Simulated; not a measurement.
**CaFe2O4: exchange against the Hubbard U, a fit and a prediction**

How does one exchange coupling of CaFe2O4 follow the Hubbard U? One row of the series is withheld as a test of the fit.

Method: PBEsol with U = 4.5 eV on Fe d; plane-wave spin-polarised DFT, collinear, default PAW files, exchange couplings from one run's states.

In doubt: couplings from runs with rigid moments are approximate, which bears on exchange couplings and what follows from them; warnings of the run leave room for a lower electronic state (in some of the runs), so energies may not be the lowest and differences between runs may mislead.

## (1) The structure

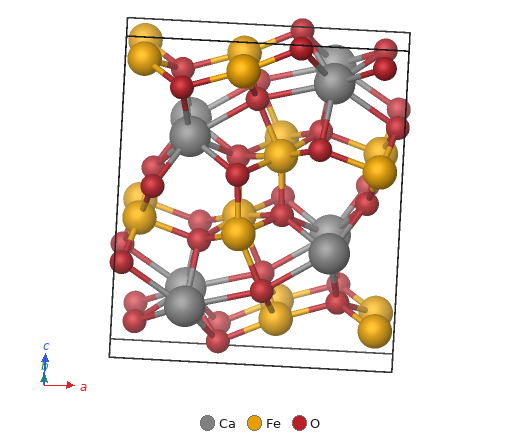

Start, viewed slightly off an axis; calcium grey, iron orange, oxygen red. 1×2×1 cells are drawn.

## (2) The reference run

input.yaml reads:

```yaml
crystal:
  lattice:
    - [9.24346216, 0.0, 0.0]
    - [0.0, 3.02567488, 0.0]
    - [0.0, 0.0, 10.72256921]
  atoms:
    - { symbol: Ca, position: [0.74342433, 0.75, 0.84370964] }
    - { symbol: Ca, position: [0.25657567, 0.25, 0.15629036] }
    - { symbol: Ca, position: [0.24342433, 0.75, 0.65629036] }
    - { symbol: Ca, position: [0.75657567, 0.25, 0.34370964] }
    - { symbol: Fe, position: [0.91979698, 0.25, 0.60432678], spin: 3.9 }
    - { symbol: Fe, position: [0.58020302, 0.75, 0.10432678], spin: -3.9 }
    - { symbol: Fe, position: [0.41979698, 0.25, 0.89567322], spin: -3.9 }
    - { symbol: Fe, position: [0.08020302, 0.75, 0.39567322], spin: 3.9 }
    - { symbol: Fe, position: [0.06780903, 0.75, 0.88981136], spin: -3.9 }
    - { symbol: Fe, position: [0.93219097, 0.25, 0.11018864], spin: -3.9 }
    - { symbol: Fe, position: [0.56780903, 0.75, 0.61018864], spin: 3.9 }
    - { symbol: Fe, position: [0.43219097, 0.25, 0.38981136], spin: 3.9 }
    - { symbol: O, position: [0.4176734, 0.25, 0.57326654] }
    - { symbol: O, position: [0.5823266, 0.75, 0.42673346] }
    - { symbol: O, position: [0.9176734, 0.25, 0.92673346] }
    - { symbol: O, position: [0.0823266, 0.75, 0.07326654] }
    - { symbol: O, position: [0.52547117, 0.25, 0.21676489] }
    - { symbol: O, position: [0.47452883, 0.75, 0.78323511] }
    - { symbol: O, position: [0.02547117, 0.25, 0.28323511] }
    - { symbol: O, position: [0.97452883, 0.75, 0.71676489] }
    - { symbol: O, position: [0.11989771, 0.25, 0.52445651] }
    - { symbol: O, position: [0.88010229, 0.75, 0.47554349] }
    - { symbol: O, position: [0.61989771, 0.25, 0.97554349] }
    - { symbol: O, position: [0.38010229, 0.75, 0.02445651] }
    - { symbol: O, position: [0.29475416, 0.75, 0.33582048] }
    - { symbol: O, position: [0.70524584, 0.25, 0.66417952] }
    - { symbol: O, position: [0.20524584, 0.25, 0.83582048] }
    - { symbol: O, position: [0.79475416, 0.75, 0.16417952] }
magnetization:
  spin_polarized: true
kpoints:
  mp_grid: { grid: [4, 8, 2] }
  band_path:
    path:
      - [0.0, 0.0, 0.0]
      - [0.0, 0.5, 0.0]
      - [0.0, 0.5, 0.5]
      - [0.0, 0.0, 0.5]
      - [0.0, 0.0, 0.0]
      - [-0.5, 0.0, 0.5]
      - [-0.5, 0.5, 0.5]
    npoints: 11
hamiltonian:
  xc: pbesol
  hubbard:
    sites: [{ species: Fe, l: d, u_eff: 4.5, starting_ns: occupation_matrices }]
    projectors: ortho-atomic
scf:
  occupations: { method: fermi_dirac, width: 0.1 }
  lower_state_search: "off"
output:
  write_bands: true
  eigenstates:
    nscf_kmesh: { grid: [4, 10, 4] }
    top_band: c198
    exchange_couplings: { magnetic: [{ species: Fe }], moments: rigid }
checkpoint:
  read: ground.run
```

Run with:

```console
dft run input.yaml --threads 16 --pin off --max-ram 30720MiB --backend cpu --events-out ev --progress --plain --runs-dir out
```

Numbers of over 12 decimals in the logs are rounded to 6 here.

Log:

```text
[...]
k-point 1 ↑: bands = [... 128 lower, 10.2609, 10.4184, 10.5183, 10.7072, 12.1683, 12.2715, 12.3343, 12.5219, ... 44 higher]
  k-point 2 ↑: bands = [... 128 lower, 10.1687, 10.1981, 10.4321, 10.4557, 12.3703, 12.4535, 12.5514, 12.6620, ... 44 higher]
  k-point 29 ↓: bands = [... 128 lower, 10.0310, 10.0310, 10.6286, 10.6286, 12.5435, 12.5435, 12.5952, 12.5952, ... 44 higher]
Occupation matrices written to <dir>
[key lines of the parts left out:]
SCF converged after 16 iterations
Magnetization: 0.0000 μB (132.0000 up, 132.0000 down)
Free energy (F): -51732.877414 eV
Fermi energy:    11.444948 eV
```

Run time: 2.8 min. Hardware: 16 threads of Arm Neoverse V2, shared host; peak memory 12 GiB.

The state is antiferromagnetic, the couplings are taken by the formula for rigid moments, and E = −Σ J_ij e_i·e_j over ordered pairs of unit vectors. The series follows the Fe–Fe pairs at 3.68 Å that are the strongest in this run. The other runs read the same saved state with another U_eff and converge it again.

## (3) The series

| U (eV) | J (meV) | mean-field temperature (K) | largest moment (μB) | cheapest rotation on the mesh | gap |
| --- | --- | --- | --- | --- | --- |
| 0 | -25.18 | 725 | 3.50 | negative | none |
| 2.7 | ? | ? | ? | ? | ? |
| 4.5 | -18.35 | 463 | 3.89 | negative | open |
| 6.3 | -15.43 | 380 | 3.95 | negative | open |

The cheapest rotation is the lowest energy of a small turn of the moments; a negative one marks a state that is not the lowest by its couplings. Wanted: J at U = 2.7 eV.

## (4) The fit

As a first guess: antiferromagnetic exchange by virtual hops, direct or through an anion, goes as t²/(U + Δ) in its simplest form, with a hopping t and an offset Δ that U does not change. Then 1/|J| is a straight line in U: 1/|J| = a + b U.

| x = U | y = 1/\|J\| | x − x̄ | y − ȳ | fit |
| --- | --- | --- | --- | --- |
| 0 | 0.03971 | -3.6 | -0.0133 | 0.03915 |
| 4.5 | 0.05450 | 0.900 | 0.00149 | 0.05647 |
| 6.3 | 0.06481 | 2.70 | 0.0118 | 0.06340 |

With x̄ = 3.6 and ȳ = 0.05301, least squares gives b = Σ(x − x̄)(y − ȳ)/Σ(x − x̄)² = 0.003849 and a = ȳ − b x̄ = 0.03915. At x = 2.7 the line gives y = 0.04954, so J = -20.2 meV.

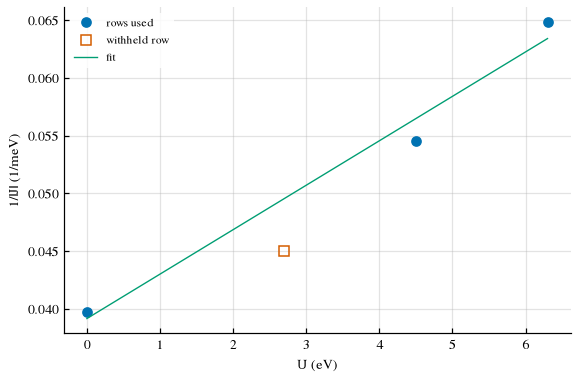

The straight-line fit, with the withheld run beside it.

## (5) What came out

| Quantity | Value |
| --- | --- |
| J predicted by the fit | -20.2 meV |
| J of the withheld run | -22.2 meV |
| mean-field temperature of the withheld run | 577 K |
| largest moment of the withheld run | 3.83 μB |
| its cheapest rotation and gap | negative, open |

What this shows: The fit predicts -20.2 meV, and the withheld run gave -22.2 meV: a miss of 9.1 %. The line holds the rows used within 4 % of J. No offset Δ is read from this fit. A straight line in J itself holds these rows as well or better (within 1 %), so the series does not single out the hopping form. In 4 of the 4 runs the program gave no Tyablikov temperature (state not lowest). In every row the state is not the lowest by its own couplings, so another order may lie lower. Where the cheapest rotation is negative the state is not the lowest by its own couplings, or nearly so, and the mean-field temperature can be that of another order; the fit is made on J alone.

To bear in mind: Couplings at rigid moments can miss size and sign. Temperatures are mean-field values for classical spins, which lie above the model's own transition. Against total energies, these couplings put the other orders at -27 meV («antiferro ++−−−+−+», self-consistent 5.4), -5.4 meV («antiferro +−+−++−−», self-consistent 10), 22 meV («antiferro +−−+++−−», self-consistent 26) and 82 meV («ferro ++++++++», self-consistent 74) a magnetic atom above «antiferro +−−+−−++» (free energies at a smearing of 0.1 eV; pairs out to 7.9 Å, the last 1 Å of which moves the sums by up to 0.12 meV; q in fractions of the reciprocal vectors of the smallest cell). The cell is a computed entry of a database, at its computed volume; whether it is the phase that this substance takes at low temperature was not checked, so the results belong to this structure alone. The program's own search for lower states was off in the run that this rests on.

[Logs and program files are shortened in this print: banners, set-up blocks, solver, clock and traceback lines can be left out without a mark of their own.]

[Logs are printed without paths, hosts, clocks, repeated set-up lines and the standing remarks that a program may print on its own settings, such as how far it seeks lower states.]

[Hosts, paths, dates, database ids (printed as entryN), source tags and the programs' standing remarks are cut or masked in the printed files.]

[Where a cell is said to come from a database of computed structures, the database is the Materials Project.]
